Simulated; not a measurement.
Run report: CH$_{5}$FOSSi, single-point calculation

The run: single-point calculation of CH$_{5}$FOSSi. Method and program: RKS PBE0-D4/def2-TZVPP.

The geometry is the product side of a reaction. The reaction was set up to form O5–H6 and H1–F7 and to break H1–S2 and H6–F7 (atoms counted from 1 in the order of the input); sticks are drawn by distance alone. The geometry comes from this level: PBE0-D4/def2-TZVP.

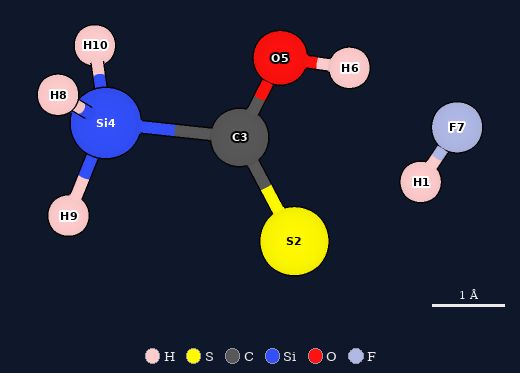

The input geometry (ball-and-stick view, seen at a tilt; atoms are numbered from 1 in the order of the input). Bond lengths as drawn: C–O 1.31 Å, C–S 1.64 Å, C–Si 1.91 Å, F–H 0.96 Å, H–O 0.99 Å and H–Si 1.48 Å.

Results in brief:

```json
{"quantity": "outcome", "value": "converged"}
{"quantity": "total energy", "value": "−24585.5283 eV"}
{"quantity": "mean-field energy", "value": "−24585.3423 eV"}
{"quantity": "dispersion energy", "value": "−0.1860 eV"}
{"quantity": "SCF solution under orbital rotations", "value": "stable"}
{"quantity": "HOMO", "value": "−7.56 eV"}
{"quantity": "LUMO", "value": "−2.37 eV"}
{"quantity": "hardware", "value": "4 threads of Arm Neoverse V1, 23 GiB of memory available, shared host"}
{"quantity": "wall time", "value": "3.3 s (CPU time 12 s)"}
{"quantity": "peak memory", "value": "0.63 GiB"}
```

The input:
```yaml
crystal:
  periodic: [false, false, false]
  atoms:
    - {symbol: H, position_ang: [1.399764, 1.625013, -1.620512]}
    - {symbol: S, position_ang: [1.679123, -0.077099, -0.539435]}
    - {symbol: C, position_ang: [0.116825, -0.024915, -0.029535]}
    - {symbol: Si, position_ang: [-0.590196, -1.349364, 1.146664]}
    - {symbol: O, position_ang: [-0.760507, 0.893154, -0.360269]}
    - {symbol: H, position_ang: [-0.361632, 1.564439, -0.965174]}
    - {symbol: F, position_ang: [0.831978, 2.344488, -1.921223]}
    - {symbol: H, position_ang: [-1.010341, -0.663141, 2.393230]}
    - {symbol: H, position_ang: [0.463369, -2.350829, 1.411137]}
    - {symbol: H, position_ang: [-1.768484, -1.961847, 0.485217]}
basis:
  gaussian: {orbitals: def2-TZVPP}
hamiltonian: {xc: pbe0, dispersion: d4}
output: {orbitals: {seedname: orbitals}}
```

Command:
```bash
dft run in.yaml --threads 4 --pin off --events-out ev --progress --plain --max-ram 9574MiB
```

Output:
```
Functional definition: PBE0
  name "PBE0"
  cite "Adamo & Barone, J. Chem. Phys. 110, 6158 (1999) doi:10.1063/1.478522"
  cite "Perdew, Burke & Ernzerhof, Phys. Rev. Lett. 77, 3865 (1996) doi:10.1103/PhysRevLett.77.3865"
  parent pbe
  parameter a = 0.25
  parameter kappa = 0.804
  parameter beta = 0.06672455060314922
  exchange = (1 - a)*pbe_x(kappa = kappa, mu = beta*pi^2/3) + a*exact_x
  correlation = pbe_c(beta = beta)
1388 factors; their error is unknown
mean field evaluation 1: about -24580.7061 eV, gradient 5.2e1 eV
mean field evaluation 2: about -24570.6066 eV, gradient 8.8e1 eV
mean field evaluation 4: about -24585.2561 eV, gradient 5.2e0 eV
mean field evaluation 8: about -24585.2979 eV, gradient 7.6e-2 eV
mean field evaluation 16: about -24585.3423 eV, gradient 5.1e-5 eV
mean field -24585.34231064 eV, -903.4946653726 hartree, gradient 5.2e-5 eV, S^2 0.000000; 0 other end points of the search recorded, 0 dependent functions left out
reference -24585.34234039 eV, -903.4946664658 hartree; 29, 29 occupied and 218, 218 virtual orbitals, 1388 factors
Total energy: -24585.52832360 eV, -903.5015012227 hartree
```

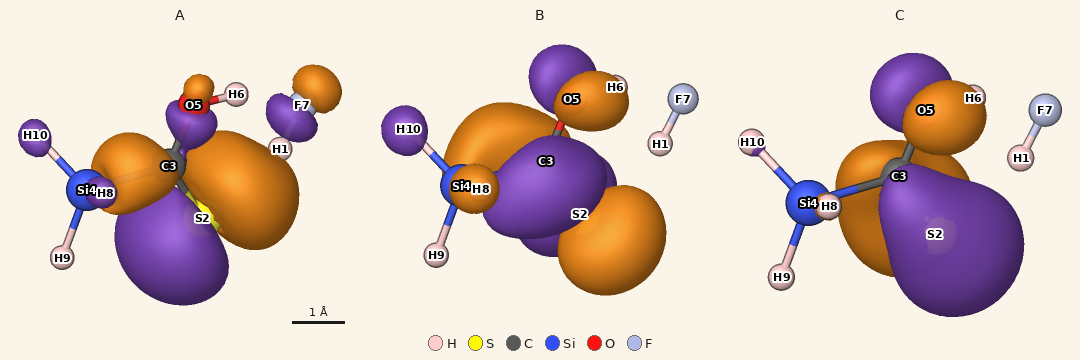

Three frontier orbitals at ±0.1 Å⁻³ᐟ² (orange and purple are the two phases). C is the HOMO−1 (−8.39 eV). A is the HOMO (−7.56 eV). B is the LUMO (−2.37 eV). Its weight (Hirshfeld) is mainly on C3 (35 %), S2 (35 %), O5 (15 %) and Si4 (10 %); π-antibonding (π*) across C3–S2. The HOMO–LUMO gap is 5.19 eV between the orbital energies.

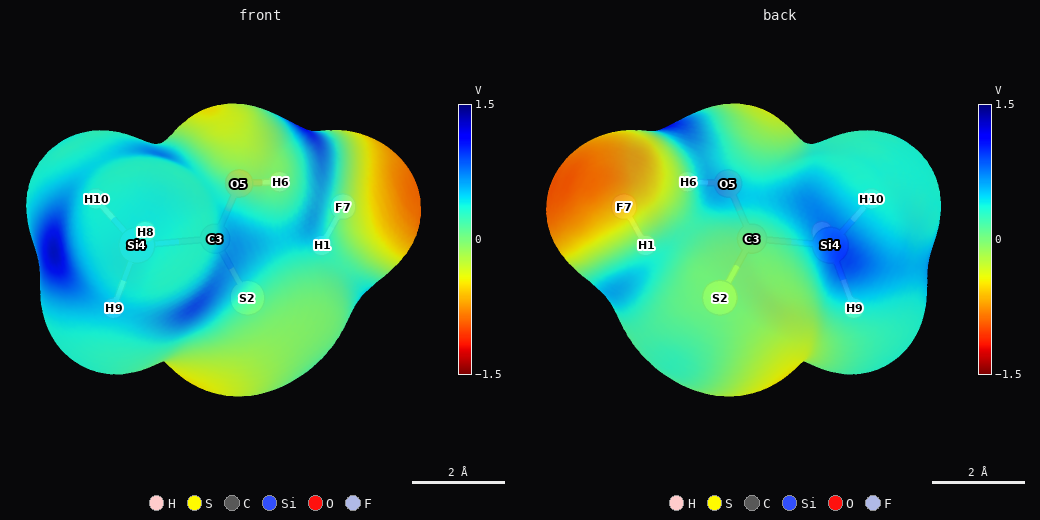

The electrostatic potential painted on the density surface at 0.001 e/bohr³, seen at a tilt and from behind; the colour scale runs from red (negative) to blue (positive).

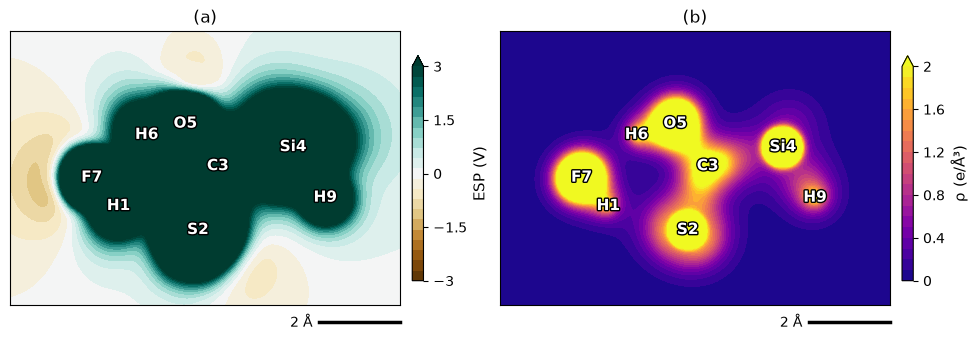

(a) electrostatic potential; (b) total electron density on the plane of atoms S2, C3 and Si4. Atoms in the plane: H, S, C, Si, O and F. S2···H1 (2.04 Å): ρ at the midpoint is about 0.61 e/Å³, with its minimum of 0.3 e/Å³ about 1.4 Å from S; by its geometry a hydrogen bond between the two molecules, with no shared pair. C–S (1.64 Å): ρ is about 1.6 e/Å³ halfway.

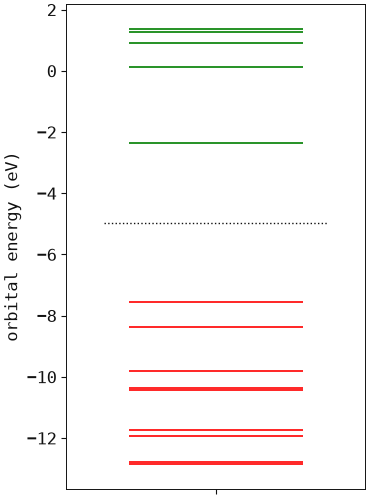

Orbital energies near the frontier; the dotted line parts filled from empty levels, and levels within 0.02 eV of each other stand side by side. Highest filled −7.56 eV, lowest empty −2.37 eV, 5.19 eV apart.
